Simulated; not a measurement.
## Single-point calculation of Al2FeO4 (part 1 of 2)

- system: Al2FeO4 (14 atoms in the cell)
- method: DFT PBE+U, scalar-relativistic, plane waves, PAW, Ueff = 4 eV on Fe d, spin-polarised

The structure derives from an entry of the Crystallography Open Database. Figures and captions count atoms from 1; the log counts them from 0 in places.

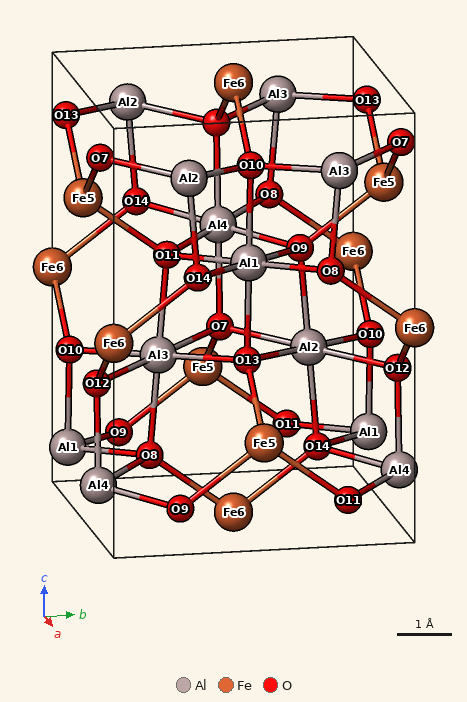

Fig. 1: The structure (ball-and-stick view of the cell 2 times as large as that of the calculation, set on its symmetry axes, seen slightly off an axis; atoms are numbered from 1 in the order of the input). Near neighbours in the crystal (not all of them lie inside the picture): Al has 6 O at 1.94 to 1.95 Å; Fe has 4 O at 2.01 Å; O has 3 Al at 1.94 to 1.95 Å and 1 Fe at 2.01 Å.

Input
```yaml
crystal:
  lattice:
    - [0.0, 4.1842846545, 4.0909611642]
    - [4.0909611642, 0.0, 4.0909611642]
    - [4.0909611642, 4.1842846545, 0.0]
  atoms:
    - { symbol: Al, position: [0.125, 0.125, 0.125] }
    - { symbol: Al, position: [0.625, 0.125, 0.125] }
    - { symbol: Al, position: [0.125, 0.125, 0.625] }
    - { symbol: Al, position: [0.125, 0.625, 0.125] }
    - { symbol: Fe, position: [0.75, 0.75, 0.75], spin: 4.0 }
    - { symbol: Fe, position: [0.5, 0.5, 0.5], spin: -4.0 }
    - { symbol: O, position: [0.8928785362, 0.885932354, 0.8928785362] }
    - { symbol: O, position: [0.9216894263, 0.3571214638, 0.364067646] }
    - { symbol: O, position: [0.885932354, 0.8928785362, 0.3283105737] }
    - { symbol: O, position: [0.3571214638, 0.9216894263, 0.3571214638] }
    - { symbol: O, position: [0.3283105737, 0.8928785362, 0.885932354] }
    - { symbol: O, position: [0.3571214638, 0.364067646, 0.3571214638] }
    - { symbol: O, position: [0.8928785362, 0.3283105737, 0.8928785362] }
    - { symbol: O, position: [0.364067646, 0.3571214638, 0.9216894263] }
basis:
  ecutwfc: 420
  ecutrho_ratio: 4
kpoints:
  mp_grid: { grid: [3, 3, 3] }
hamiltonian:
  xc: pbe
  hubbard: { sites: [{ species: Fe, l: d, u_eff: 4.0 }] }
scf:
  occupations: { method: gaussian, width: 0.05 }
output:
  forces: true
  stress: true
  eigenvalues: true
  populations: true
  hubbard: { sites: [{ species: Fe, l: d }] }
magnetization:
  spin_polarized: true
```

Launched with:
```bash
dft run input.yaml --threads 4 --pin off --max-ram 10240MiB --backend cpu --events-out ev --progress --plain --runs-dir out
```

The program's output
```
Al: projections on atomic orbitals take those of the free atom [Ne] 3s2 3p1, of charge +0.00 (hamiltonian.pseudopotentials.projection_atoms); the dataset's partial waves leave at most 3.3e-8 of an orbital's norm unspanned inside its sphere
Fe: projections on atomic orbitals take those of the free atom [Ne] 3s2 3p6 3d6 4s2, of charge +0.00 (hamiltonian.pseudopotentials.projection_atoms); the dataset's partial waves leave at most 1.1e-6 of an orbital's norm unspanned inside its sphere
O: projections on atomic orbitals take those of the free atom [He] 2s2 2p4, of charge +0.00 (hamiltonian.pseudopotentials.projection_atoms); the dataset's partial waves leave at most 1.9e-8 of an orbital's norm unspanned inside its sphere
Engine: dft, aarch64-unknown-linux-gnu
Pseudopotentials: kind: paw
Pseudopotential: Al, paw, valence charge 3, recommended cutoff 420 eV (normal), Al.paw
Pseudopotential: Fe, paw, valence charge 16, recommended cutoff 420 eV (normal), Fe.paw
Pseudopotential: O, paw, valence charge 6, recommended cutoff 420 eV (normal), O.paw
Functional definition: PBE
  parameter kappa = 0.804
  parameter beta = 0.06672455060314922
  exchange = pbe_x(kappa = kappa, mu = beta*pi^2/3)
  correlation = pbe_c(beta = beta)
Crystal: 14 atoms, lattice volume = 140.056 Å³
Basis set: ecut = 420 eV, 2733 PW (Γ), exchange–correlation on 80×80×80 points (8 copies of the dense FFT grid, shifted against one another)
Bands: 64, of which v1, the nominal top of the filled ones, is band 46 counted from 1 (45 counted from 0)
Symmetry: 8 space group operations
Space group: I-4m2 (ITA 119), of the structure as read, at distance tolerance 5.2e-5 Å
Magnetic group: BNS 141.558 (UNI 1218), of the structure as read, at distance tolerance 5.2e-5 Å
k-points: 6 of 27 (time reversal used)
Non-local potential: Al, projectors of the file, l = 0: 2, l = 1: 2, l = 2: 1
Non-local potential: Fe, projectors of the file, l = 0: 3, l = 1: 2, l = 2: 3, l = 3: 1
Non-local potential: O, projectors of the file, l = 0: 2, l = 1: 2, l = 2: 1
PAW form: soft (Blöchl's): semilocal exchange-correlation on the pseudo side does not see the compensation charge
PAW one-centre angular grid: Al, 110 points (default); XC on 64 Gauss nodes
PAW one-centre angular grid: Fe, 590 points (default); XC on 64 Gauss nodes
PAW one-centre angular grid: O, 110 points (default); XC on 64 Gauss nodes
Initial density: superposition of atomic densities (chi_scale 0.1, normalization cell, long waves kept (reshape's long-wave potential 0.22 eV rms))
Starting moments: Σ|m| = 8 μB on 2 of 14 sites
Starting magnetic order: antiferromagnet; an inversion exchanges its spin sublattices: spin-degenerate at every k-point
Initial wavefunctions: pseudopotential atomic-orbital guess
Functional: x = pbe(κ = 0.804, μ = 0.2195149727645171), c = pbe(β = 0.06672455060314922)
SCF iter   1: F=—  HF=-15671.822188 eV  |F-HF|=—  |Δ(HF+E_count)|=         —  Δρ=1.57e-1 (↑1.57e-1 ↓1.57e-1)  dr2=1.14e2  dr2_m=7.51e0  M=-0.000 μB ∫|m|=7.099 μB  β_m=0.30  ethr=3.10e-3  ⟨swp⟩=6.3  Hψ=2979  notcnv=0  defer=24
preconditioner: auto → Resta (q_TF=auto, 2.544 Å⁻¹)  ε∞=4.6  [insulator: Δε(μ)=0.082 eV  Ē_g=14.433 eV  σ=0.050 eV  W_gap=0.53  n_scr=50 (ndim 8)  ℏωp=27.4 eV  f_vac=0.000  D(μ)=14.68/eV (n_scr^D=180)  ε∞_Penn≈4.6]
spin=Collinear: Resta preconditioning applied to the charge; magnetization (m = ρ↑ − ρ↓) channel mixes plain (no charge-response kernel on spin).
SCF iter   2: F=—  HF=-15661.736105 eV  |F-HF|=—  |Δ(HF+E_count)|=    1.01e1  Δρ=5.06e-2 (↑5.06e-2 ↓5.05e-2)  dr2=9.21e0  dr2_m=5.64e-1  M=-0.005 μB ∫|m|=7.938 μB  β_m=1.00  ethr=3.10e-3  ⟨swp⟩=4.0  Hψ=1700  notcnv=0  defer=148
preconditioner: auto → Kerker (q_TF=auto, 2.544 Å⁻¹)  [metal: Δε(μ)=0.032 eV  Ē_g=14.837 eV  σ=0.050 eV  W_gap=0.33  n_scr=50 (ndim 8)  ℏωp=27.4 eV  f_vac=0.000  D(μ)=23.28/eV (n_scr^D=394)]
spin=Collinear: Kerker preconditioning applied to the charge; magnetization (m = ρ↑ − ρ↓) channel mixes plain (no charge-response kernel on spin).
SCF iter   3: F=—  HF=-15660.817060 eV  |F-HF|=—  |Δ(HF+E_count)|=   9.19e-1  Δρ=3.56e-2 (↑3.56e-2 ↓3.56e-2)  dr2=3.78e0  dr2_m=2.76e-1  M=0.000 μB ∫|m|=7.944 μB  β_m=1.00  ethr=3.10e-3  ⟨swp⟩=3.0  Hψ=1494  notcnv=0  defer=142
SCF iter   4: F=—  HF=-15661.235032 eV  |F-HF|=—  |Δ(HF+E_count)|=   4.18e-1  Δρ=1.56e-2 (↑1.56e-2 ↓1.56e-2)  dr2=7.77e-1  dr2_m=3.54e-3  M=0.000 μB ∫|m|=7.942 μB  β_m=0.30  ethr=3.10e-3  ⟨swp⟩=2.8  Hψ=1503  notcnv=0  defer=154
Mixer restart at iter 4: flushing history
spin-set hold released at iteration 4 (site moments contracting): the magnetisation degrees of freedom join the quasi-Newton model from the next iteration; the mixer history was flushed
SCF iter   5: F=—  HF=-15661.769431 eV  |F-HF|=—  |Δ(HF+E_count)|=   5.34e-1  Δρ=9.80e-3 (↑9.80e-3 ↓9.80e-3)  dr2=3.00e-1  dr2_m=1.69e-3  M=0.000 μB ∫|m|=7.941 μB  β_m=0.58  ethr=8.44e-4  ⟨swp⟩=2.0  Hψ=960  notcnv=0  defer=160
SCF iter   6: F=—  HF=-15662.443001 eV  |F-HF|=—  |Δ(HF+E_count)|=   6.74e-1  Δρ=3.99e-3 (↑3.99e-3 ↓3.98e-3)  dr2=5.96e-2  dr2_m=1.42e-3  M=0.000 μB ∫|m|=7.940 μB  β_m=0.60  ethr=3.26e-4  ⟨swp⟩=3.3  Hψ=1044  notcnv=0  defer=160
SCF iter   7: F=—  HF=-15662.461159 eV  |F-HF|=—  |Δ(HF+E_count)|=   1.82e-2  Δρ=1.42e-3 (↑1.42e-3 ↓1.42e-3)  dr2=1.01e-2  dr2_m=1.82e-4  M=0.000 μB ∫|m|=7.938 μB  β_m=0.74  ethr=6.48e-5  ⟨swp⟩=2.3  Hψ=1513  notcnv=0  defer=148
SCF iter   8: F=—  HF=-15662.465213 eV  |F-HF|=—  |Δ(HF+E_count)|=   4.05e-3  Δρ=5.52e-4 (↑5.52e-4 ↓5.51e-4)  dr2=2.61e-3  dr2_m=1.36e-5  M=0.000 μB ∫|m|=7.937 μB  β_m=0.80  ethr=1.10e-5  ⟨swp⟩=2.5  Hψ=1060  notcnv=0  defer=148
SCF iter   9: F=—  HF=-15662.466032 eV  |F-HF|=—  |Δ(HF+E_count)|=   8.19e-4  Δρ=1.73e-4 (↑1.73e-4 ↓1.73e-4)  dr2=3.15e-4  dr2_m=7.00e-7  M=0.000 μB ∫|m|=7.937 μB  β_m=0.90  ethr=2.84e-6  ⟨swp⟩=2.0  Hψ=968  notcnv=0  defer=148
SCF iter  10: F=—  HF=-15662.466122 eV  |F-HF|=—  |Δ(HF+E_count)|=   8.93e-5  Δρ=6.50e-5 (↑6.43e-5 ↓6.50e-5)  dr2=3.83e-5  dr2_m=7.79e-7  M=0.000 μB ∫|m|=7.937 μB  β_m=0.95  ethr=3.42e-7  ⟨swp⟩=2.0  Hψ=966  notcnv=0  defer=148
SCF iter  11: F=—  HF=-15662.466122 eV  |F-HF|=—  |Δ(HF+E_count)|=   8.08e-9  Δρ=3.37e-5 (↑3.37e-5 ↓3.22e-5)  dr2=8.16e-6  dr2_m=3.23e-8  M=0.000 μB ∫|m|=7.937 μB  β_m=0.98  ethr=4.17e-8  ⟨swp⟩=2.0  Hψ=980  notcnv=0  defer=148
SCF iter  12: F=—  HF=-15662.466119 eV  |F-HF|=—  |Δ(HF+E_count)|=   2.03e-6  Δρ=1.05e-5 (↑1.05e-5 ↓5.80e-6)  dr2=3.23e-7  dr2_m=2.89e-8  M=0.000 μB ∫|m|=7.937 μB  β_m=0.99  ethr=8.87e-9  ⟨swp⟩=2.0  Hψ=977  notcnv=0  defer=148
SCF iter  13: F=—  HF=-15662.466120 eV  |F-HF|=—  |Δ(HF+E_count)|=   5.18e-8  Δρ=7.72e-6 (↑7.64e-6 ↓7.72e-6)  dr2=1.93e-7  dr2_m=4.94e-9  M=0.000 μB ∫|m|=7.937 μB  β_m=0.78  ethr=1.09e-10  ⟨swp⟩=14.0  Hψ=4318  notcnv=0
SCF iter  14: F=-15662.466119 eV  HF=-15662.466119 eV  |F-HF|=2.19e-8  |Δ(HF+E_count)|=   6.91e-8  Δρ=2.41e-6 (↑1.98e-6 ↓2.41e-6)  dr2=3.02e-8  dr2_m=4.28e-10  M=0.000 μB ∫|m|=7.937 μB  ethr=1.09e-10  ⟨swp⟩=3.0  Hψ=2743  notcnv=0
SCF 1 converged in 14 iterations: F = -15662.466119 eV  dr2 = 3.02e-8
  greatest PAW one-centre occupation: 1.005 electrons in one spin orbital (limit 2), on the Fe atom at site 5 (counted from 0), in its partial waves of l = 1
Symmetry: 4 space group operations
k-points: 8 of 27 (time reversal used)
Initial density: read from a saved state, or passed on in memory by an earlier SCF of this step, an earlier step, the calling program or the single point that the run made first
Starting moments: Σ|m| = 8 μB on 2 of 14 sites; this step starts from the density that it was given
Initial wavefunctions: those read from a saved state, or passed on in memory by an earlier step or the calling program
iter 1 solved again at ethr=3.28e-11 eV; its pass at ethr=1.09e-6 eV (dr2=3.02e-8 eV) is discarded
```

Cost: the PBE+U single point behind this (14 atoms in its input) took 16 s on 4 threads of Arm Neoverse V1, with a peak memory of 0.77 GiB. The host was shared, so the time is rough. The program was a development build.
